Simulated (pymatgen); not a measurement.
# CrBr₂ in two crystal structures

CrBr₂ is shown here in two structures: monoclinic C2/m with a = 7.489 Å, b = 3.662 Å, c = 6.507 Å and β = 96.4°, and tetragonal P4₂/mnm with a = 6.742 Å and c = 3.748 Å; both cells were computed by DFT. Both X-ray powder patterns were calculated from the crystal structure from 5° to 75° for Co Kα radiation (1.7903 Å) (kinematic theory, neutral, spherical atoms, the atoms at rest). Only the 25 strongest lines are included.

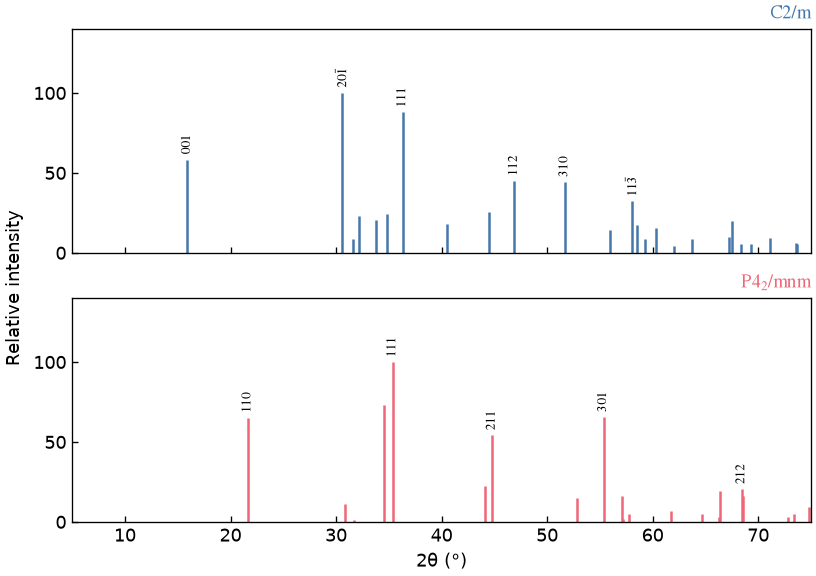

A line at 36.31° (88 %) points to C2/m: P4₂/mnm has none within 0.6° of it. A line at 55.34° (66 %) points to P4₂/mnm: C2/m has none within 0.6° of it. The C2/m form takes 29.6 Å³ an atom, the P4₂/mnm form 28.4 Å³. The simulation doesn't tell which of the two is stable.

Wall times of the underlying runs (pymatgen, X-ray powder pattern, CrBr2): 2 runs, 1.5 s each, on 1 thread of Arm Neoverse V1, shared host.
